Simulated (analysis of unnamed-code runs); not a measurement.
# Levels of Pd_S in a monolayer of PdS₂

Pd on an S site (Pd_S) in a single layer of PdS₂, cut from the Pbca crystal, in a cell of 54 atoms before the defect (PBEsol). None of the levels drawn is filled.

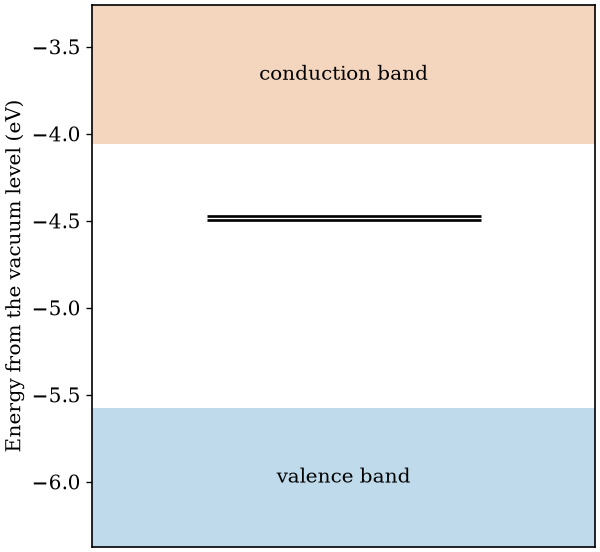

The host's gap runs from 5.57 to 4.06 eV below the vacuum, so it is 1.51 eV wide. PBEsol makes the gap too small as a rule. More than 0.15 eV from its edges the defect has no filled level, and two empty ones, 1.08 eV and 1.10 eV above the valence edge. The neutral defect costs 1.79 eV under Pd-rich and 3.16 eV under S-rich conditions. The layer was cut from the bulk crystal; whether it can stand alone isn't tested. These are one-particle levels of the neutral defect at the zone centre; they show where charge could go, not at which Fermi level the charge changes.

Values given without a source come from calculations.

Measured cost of this study's runs, whether or not they are used above (PBEsol, cutoff 420 eV), all on 4 threads of Arm Neoverse V1, shared host:

| run | formula | atoms | k-mesh | wall time |
| --- | --- | --- | --- | --- |
| cell relaxation | PdS2 | 6 | 6×6×1 | 35 s |
| SCF | PdS2 | 54 | 1×1×1 | 21 s |
| relaxation of atoms | PdS2 | 54 | 1×1×1 | 1.8 min |
| SCF and bands | PdS2 | 6 | 3×3×1 | 17 s |
| relaxation of atoms | Pd19S35 | 54 | 1×1×1 | 3.9 min |
| SCF | Pd19S35 | 54 | 1×1×1 | 2.2 min |
